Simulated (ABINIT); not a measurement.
# HfC: elastic calculation (part 1 of 2)

HfC (2 atoms in the cell), computed with Kohn-Sham DFT of a periodic cell, PBEsol, PseudoDojo NC SR PBEsol v0.4.1 standard, no spin polarisation (ABINIT 10.8.3).

The structure derives from an entry of the Crystallography Open Database.

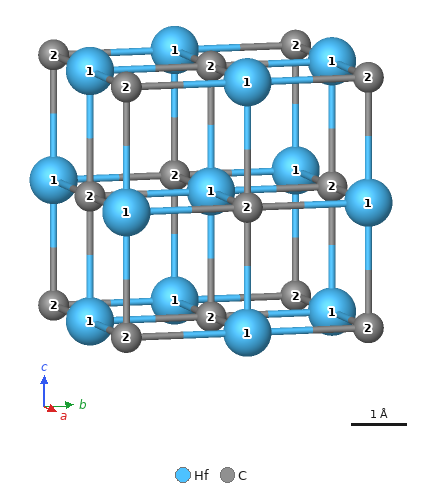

Fig. 1: The input geometry (ball-and-stick view of the cell 4 times as large as that of the calculation, set on its symmetry axes, seen slightly off an axis; atoms are numbered from 1 in the order of the input). An atom can appear more than once, as a periodic image. Near neighbours in the periodic cell (some may lie outside the picture): Hf has 6 C at 2.31 Å; C has 6 Hf at 2.31 Å.

Input file:
```
# Datasets
ndtset 2

# Pseudopotentials
pp_dirpath "./"
pseudos "Hf.upf, C.upf"

# Structure
acell 3*1.0 Angstrom
rprim
     0.0000000000     2.3050122300     2.3050122300
     2.3050122300     0.0000000000     2.3050122300
     2.3050122300     2.3050122300     0.0000000000
ntypat 2
znucl 72 6
natom 2
typat 1 2
chkprim 0
chksymtnons 0
tolsym 1.0e-6
xred
            1/2            1/2            1/2
            0.0            0.0            0.0

# Plane-wave basis
ecut 41.0
ecutsm 0.5

# k points
ngkpt 6 6 6
nshiftk 4
shiftk
     0.5000000000     0.5000000000     0.5000000000
     0.5000000000     0.0000000000     0.0000000000
     0.0000000000     0.5000000000     0.0000000000
     0.0000000000     0.0000000000     0.5000000000

# Exchange and correlation
ixc -116133

# Bands and occupations
nband 16
occopt 3
tsmear 0.05 eV

# SCF cycle
nstep 80

# Output
prteig 0
prtebands 0
prtwf 0
prtden 0
prtpot 0

# Dataset 1: ground state
kptopt1 1
tolvrs1 1.0e-15
prtwf1 1
tolwfr1 1.0e-14
nbdbuf1 4
nline1 6

# Dataset 2: response at q = 0 to atomic displacements, strain
rfphon2 1
rfstrs2 3
rfatpol2 1 2
rfdir2 1 1 1
getwfk2 1
kptopt2 2
nqpt2 1
qpt2 0.0 0.0 0.0
tolvrs2 1.0e-9
```

File mrgddb.in:
```
merged_DDB
HfC
2
runo_DS1_DDB
runo_DS2_DDB
```

File anaddb.abi:
```
ddb_filepath "merged_DDB"
output_file "anaddb.abo"
outdata_prefix "ana"
asr 1
chneut 0
dipdip 0
dieflag 0
enunit 0
elaflag 3
instrflag 1
eivec 1
nph1l 1
qph1l 0.0 0.0 0.0 1.0
```

Launched with:
```bash
mpirun --bind-to none -np 4 abinit run.abi > log 2>&1
mrgddb < mrgddb.in > mrgddb.log 2>&1
anaddb anaddb.abi > anaddb.log 2>&1
```

Output:
```
.Version 10.8.3 of ABINIT
 DATASET    1 : space group Fm -3 m (#225); Bravais cF (face-center cubic)
================================================================================
 Values of the parameters that define the memory need for DATASET  1.
     intxc =       0    ionmov =       0      iscf =       7    lmnmax =       8
     lnmax =       8     mgfft =      36  mpssoang =       4    mqgrid =    3001
     natom =       2  nloc_mem =       1    nspden =       1   nspinor =       1
    nsppol =       1      nsym =      48    n1xccc =    2501    ntypat =       2
    occopt =       3   xclevel =       2
       mpw =        2084          nfft =       46656          nkpt =          28
================================================================================
================================================================================

 DATASET    2 : space group Fm -3 m (#225); Bravais cF (face-center cubic)
================================================================================
 Values of the parameters that define the memory need for DATASET  2 (RF).
     intxc =       0      iscf =       7    lmnmax =       8     lnmax =       8
     mgfft =      36  mpssoang =       4    mqgrid =    3001     natom =       2
  nloc_mem =       1    nspden =       1   nspinor =       1    nsppol =       1
      nsym =      48    n1xccc =    2501    ntypat =       2    occopt =       3
   xclevel =       2
      nfft =       46656          nkpt =         432
================================================================================
================================================================================

--------------------------------------------------------------------------------
------------- Echo of variables that govern the present computation ------------
--------------------------------------------------------------------------------
 -outvars: echo values of preprocessed input variables --------
            acell      1.8897261259E+00  1.8897261259E+00  1.8897261259E+00 Bohr
              amu      1.78490000E+02  1.20110000E+01
          chkprim           0
      chksymtnons           0
             ecut      4.10000000E+01 Hartree
           ecutsm      5.00000000E-01 Hartree
           getwfk1          0
           getwfk2          1
              ixc     -116133
           jdtset        1    2
                       outvar_i_n : Printing only first  50 k-points.
           kptopt1          1
           kptopt2          2
         kptrlatt        6   -6    6     -6    6    6     -6   -6    6
          kptrlen      5.22701020E+01
            natom           2
            nband1         16
            nband2         16
           nbdbuf1          4
           nbdbuf2          2
           ndtset           2
            ngfft          36      36      36
             nkpt1         28
             nkpt2        432
            nline1          6
            nline2          4
             nqpt1          0
             nqpt2          1
            nstep          80
             nsym          48
           ntypat           2
                       prtocc : prtvol=0, do not print more k-points.
           occopt           3
        optdriver1          0
        optdriver2          1
           prtden           0
        prtebands           0
           prteig           0
            prtwf1          1
            prtwf2          0
           rfphon1          0
           rfphon2          1
           rfstrs1          0
           rfstrs2          3
            rprim      0.0000000000E+00  2.3050122300E+00  2.3050122300E+00
                       2.3050122300E+00  0.0000000000E+00  2.3050122300E+00
                       2.3050122300E+00  2.3050122300E+00  0.0000000000E+00
           shiftk      5.00000000E-01  5.00000000E-01  5.00000000E-01
          spgroup         225
           tolsym      1.00000000E-06
           tolvrs1     1.00000000E-15
           tolvrs2     1.00000000E-09
           tolwfr1     1.00000000E-14
           tolwfr2     0.00000000E+00
           tsmear      1.83746611E-03 Hartree
            typat      1  2
                       outvars : Printing only first  50 k-points.
           xangst      2.3050122300E+00  2.3050122300E+00  2.3050122300E+00
                       0.0000000000E+00  0.0000000000E+00  0.0000000000E+00
            xcart      4.3558418316E+00  4.3558418316E+00  4.3558418316E+00
                       0.0000000000E+00  0.0000000000E+00  0.0000000000E+00
             xred      5.0000000000E-01  5.0000000000E-01  5.0000000000E-01
                       0.0000000000E+00  0.0000000000E+00  0.0000000000E+00
            znucl       72.00000    6.00000

================================================================================

 chkinp: Checking input parameters for consistency, jdtset=   1.

 chkinp: Checking input parameters for consistency, jdtset=   2.

================================================================================
== DATASET  1 ==================================================================

--- !DatasetInfo
iteration_state: {dtset: 1, }
dimensions: {natom: 2, nkpt: 28, mband: 16, nsppol: 1, nspinor: 1, nspden: 1, mpw: 2084, }
cutoff_energies: {ecut:  41.0, pawecutdg:  -1.0, }
electrons: {nelect:   1.60000000E+01, charge:   0.00000000E+00, occopt:   3.00000000E+00, tsmear:   1.83746611E-03, }
meta: {optdriver: 0, ionmov: 0, optcell: 0, iscf: 7, paral_kgb: 0, }
...

 Real(R)+Recip(G) space primitive vectors, cartesian coordinates (Bohr,Bohr^-1):
 R(1)=  0.0000000  4.3558418  4.3558418  G(1)= -0.1147884  0.1147884  0.1147884
 R(2)=  4.3558418  0.0000000  4.3558418  G(2)=  0.1147884 -0.1147884  0.1147884
 R(3)=  4.3558418  4.3558418  0.0000000  G(3)=  0.1147884  0.1147884 -0.1147884
 Unit cell volume ucvol=  1.6528989E+02 bohr^3
 Angles (23,13,12)=  6.00000000E+01  6.00000000E+01  6.00000000E+01 degrees

 getcut: wavevector=  0.0000  0.0000  0.0000  ngfft=  36  36  36
         ecut(hartree)=     41.000   => boxcut(ratio)=   2.02749

--- Pseudopotential description ------------------------------------------------
- pspini: atom type   1  psp file is ./Hf.upf
  72.00000  12.00000  180301                  znucl, zion, pspdat
12 -116133 3 -1 1656                          pspcod,pspxc,lmax,lloc,mmax
     nproj     2     2     2     2

- pspini: atom type   2  psp file is ./C.upf
   6.00000   4.00000  180301                  znucl, zion, pspdat
12 -116133 1 -1 1248                          pspcod,pspxc,lmax,lloc,mmax
     nproj     2     2     0     0

   4.21438400E+02                                ecore*ucvol(ha*bohr**3)
--------------------------------------------------------------------------------

================================================================================

--- !BeginCycle
iteration_state: {dtset: 1, }
solver: {iscf: 7, nstep: 80, nline: 6, wfoptalg: 0, }
tolerances: {tolwfr: 1.00E-14, tolvrs: 1.00E-15, }
...

     iter   Etot(hartree)      deltaE(h)  residm     vres2
 ETOT  1  -62.277095974704    -6.228E+01 6.026E-02 8.103E+02
 ETOT  2  -62.259922980984     1.717E-02 1.186E-04 1.048E+03
 ETOT  3  -62.460291992047    -2.004E-01 3.425E-03 4.482E-01
 ETOT  4  -62.460466357565    -1.744E-04 3.758E-06 3.291E-02
 ETOT  5  -62.460469735758    -3.378E-06 4.852E-07 1.477E-02
 ETOT  6  -62.460472923029    -3.187E-06 4.141E-08 7.799E-04
 ETOT  7  -62.460473092257    -1.692E-07 2.873E-09 1.124E-05
 ETOT  8  -62.460473094566    -2.310E-09 3.908E-11 3.158E-07
 ETOT  9  -62.460473094637    -7.051E-11 1.717E-12 3.580E-11
 ETOT 10  -62.460473094637    -4.263E-13 7.983E-15 8.003E-14
 ETOT 11  -62.460473094637     6.537E-13 7.870E-15 7.554E-14
 ETOT 12  -62.460473094637    -2.629E-13 7.881E-15 2.211E-15
 ETOT 13  -62.460473094638    -1.172E-12 7.882E-15 3.306E-16

 At SCF step   13  max residual=  7.88E-15 < tolwfr=  1.00E-14 AND vres2   =  3.31E-16 < tolvrs=  1.00E-15 =>converged.

 Cartesian components of stress tensor (hartree/bohr^3)
  sigma(1 1)= -3.27582907E-06  sigma(3 2)=  0.00000000E+00
  sigma(2 2)= -3.27582907E-06  sigma(3 1)=  0.00000000E+00
  sigma(3 3)= -3.27582907E-06  sigma(2 1)=  0.00000000E+00

--- !ResultsGS
iteration_state: {dtset: 1, }
comment   : Summary of ground state results
lattice_vectors:
- [  0.0000000,   4.3558418,   4.3558418, ]
- [  4.3558418,   0.0000000,   4.3558418, ]
- [  4.3558418,   4.3558418,   0.0000000, ]
lattice_lengths: [   6.16009,    6.16009,    6.16009, ]
lattice_angles: [ 60.000,  60.000,  60.000, ] # degrees, (23, 13, 12)
lattice_volume:   1.6528989E+02
convergence: {deltae: -1.172E-12, res2:  3.306E-16, residm:  7.882E-15, diffor: null, }
etotal    :  -6.24604731E+01
entropy   :   0.00000000E+00
fermie    :   4.19883688E-01
cartesian_stress_tensor: # hartree/bohr^3
- [ -3.27582907E-06,   0.00000000E+00,   0.00000000E+00, ]
- [  0.00000000E+00,  -3.27582907E-06,   0.00000000E+00, ]
- [  0.00000000E+00,   0.00000000E+00,  -3.27582907E-06, ]
pressure_GPa:   9.6378E-02
xred      :
- [  5.0000E-01,   5.0000E-01,   5.0000E-01, Hf]
- [  0.0000E+00,   0.0000E+00,   0.0000E+00,  C]
cartesian_forces: # hartree/bohr
- [ -0.00000000E+00,  -0.00000000E+00,  -0.00000000E+00, ]
- [ -0.00000000E+00,  -0.00000000E+00,  -0.00000000E+00, ]
force_length_stats: {min:   0.00000000E+00, max:   0.00000000E+00, mean:   0.00000000E+00, }
...

 Integrated electronic density in atomic spheres:
 ------------------------------------------------
 Atom  Sphere_radius  Integrated_density
    1        2.00000          8.44685250
    2        2.00000          3.89595831
================================================================================

 ----iterations are completed or convergence reached----

 Mean square residual over all n,k,spin=   99.259E-17; max=  78.820E-16
 reduced coordinates (array xred) for    2 atoms
       0.500000000000      0.500000000000      0.500000000000
       0.000000000000      0.000000000000      0.000000000000
 rms dE/dt=  0.0000E+00; max dE/dt=  0.0000E+00; dE/dt below (all hartree)
    1       0.000000000000      0.000000000000      0.000000000000
    2       0.000000000000      0.000000000000      0.000000000000

 cartesian coordinates (angstrom) at end:
    1      2.30501223000000     2.30501223000000     2.30501223000000
    2      0.00000000000000     0.00000000000000     0.00000000000000

 cartesian forces (hartree/bohr) at end:
    1     -0.00000000000000    -0.00000000000000    -0.00000000000000
    2     -0.00000000000000    -0.00000000000000    -0.00000000000000
 frms,max,avg= 0.0000000E+00 0.0000000E+00   0.000E+00  0.000E+00  0.000E+00 h/b

 cartesian forces (eV/Angstrom) at end:
    1     -0.00000000000000    -0.00000000000000    -0.00000000000000
    2     -0.00000000000000    -0.00000000000000    -0.00000000000000
 frms,max,avg= 0.0000000E+00 0.0000000E+00   0.000E+00  0.000E+00  0.000E+00 e/A
 length scales=  1.889726125908  1.889726125908  1.889726125908 bohr
              =  1.000000000000  1.000000000000  1.000000000000 angstroms
 Fermi (or HOMO) energy (hartree) =   0.41988   Average Vxc (hartree)=  -0.47860
 Eigenvalues (hartree) for nkpt=  28  k points:
 kpt#   1, nband= 16, wtk=  0.02778, kpt= -0.0833 -0.1667  0.0000 (reduced coord)
  -1.81977   -0.66640   -0.66194   -0.66151   -0.01506    0.35634    0.39583    0.40538
   0.46309    0.52372    0.53171    0.58721    0.63976    0.73627    0.88460    1.16013
      occupation numbers for kpt#   1
   2.00000    2.00000    2.00000    2.00000    2.00000    2.00000    2.00000    1.99925
   0.00000    0.00000    0.00000    0.00000    0.00000    0.00000    0.00000    0.00000
 prteigrs : prtvol=0 or 1, do not print more k-points.

--- !EnergyTerms
iteration_state     : {dtset: 1, }
comment             : Components of total free energy in Hartree
kinetic             :  1.85629766782994E+01
hartree             :  6.43497227760349E+00
xc                  : -1.63303688018988E+01
Ewald energy        : -4.81073648455826E+01
psp_core            :  2.54969249076549E+00
local_psp           : -2.79923026211440E+01
non_local_psp       :  2.42209014318557E+00
internal            : -6.24603046787715E+01
'-kT*entropy'       : -1.68415866540387E-04
total_energy        : -6.24604730946380E+01
total_energy_eV     : -1.69963605848490E+03
band_energy         : -5.66442381491708E+00
...

 Cartesian components of stress tensor (hartree/bohr^3)
  sigma(1 1)= -3.27582907E-06  sigma(3 2)=  0.00000000E+00
  sigma(2 2)= -3.27582907E-06  sigma(3 1)=  0.00000000E+00
  sigma(3 3)= -3.27582907E-06  sigma(2 1)=  0.00000000E+00

-Cartesian components of stress tensor (GPa)         [Pressure=  9.6378E-02 GPa]
- sigma(1 1)= -9.63782187E-02  sigma(3 2)=  0.00000000E+00
- sigma(2 2)= -9.63782187E-02  sigma(3 1)=  0.00000000E+00
- sigma(3 3)= -9.63782187E-02  sigma(2 1)=  0.00000000E+00

================================================================================
== DATASET  2 ==================================================================

--- !DatasetInfo
iteration_state: {dtset: 2, }
dimensions: {natom: 2, nkpt: 432, mband: 16, nsppol: 1, nspinor: 1, nspden: 1, mpw: 2084, }
cutoff_energies: {ecut:  41.0, pawecutdg:  -1.0, }
electrons: {nelect:   1.60000000E+01, charge:   0.00000000E+00, occopt:   3.00000000E+00, tsmear:   1.83746611E-03, }
meta: {optdriver: 1, rfphon: 1, rfstrs: 3, }
...

 mkfilename : getwfk/=0, take file _WFK from output of DATASET   1.

 Real(R)+Recip(G) space primitive vectors, cartesian coordinates (Bohr,Bohr^-1):
 R(1)=  0.0000000  4.3558418  4.3558418  G(1)= -0.1147884  0.1147884  0.1147884
 R(2)=  4.3558418  0.0000000  4.3558418  G(2)=  0.1147884 -0.1147884  0.1147884
 R(3)=  4.3558418  4.3558418  0.0000000  G(3)=  0.1147884  0.1147884 -0.1147884
 Unit cell volume ucvol=  1.6528989E+02 bohr^3
 Angles (23,13,12)=  6.00000000E+01  6.00000000E+01  6.00000000E+01 degrees
 setup1 : take into account q-point for computing boxcut.

 getcut: wavevector=  0.0000  0.0000  0.0000  ngfft=  36  36  36
         ecut(hartree)=     41.000   => boxcut(ratio)=   2.02749
--------------------------------------------------------------------------------

 symkchk : k-point set has full space-group symmetry.

 ==>  initialize data related to q vector <==

 The list of irreducible perturbations for this q vector is:
    1)    idir= 1    ipert=   1
    2)    idir= 1    ipert=   2
    3)    idir= 1    ipert=   5
    4)    idir= 2    ipert=   5
    5)    idir= 3    ipert=   5
    6)    idir= 1    ipert=   6
    7)    idir= 2    ipert=   6
    8)    idir= 3    ipert=   6

================================================================================

 The perturbation idir=   2  ipert=   1 is
 symmetric of a previously calculated perturbation.
 So, its SCF calculation is not needed.

 The perturbation idir=   3  ipert=   1 is
 symmetric of a previously calculated perturbation.
 So, its SCF calculation is not needed.
```
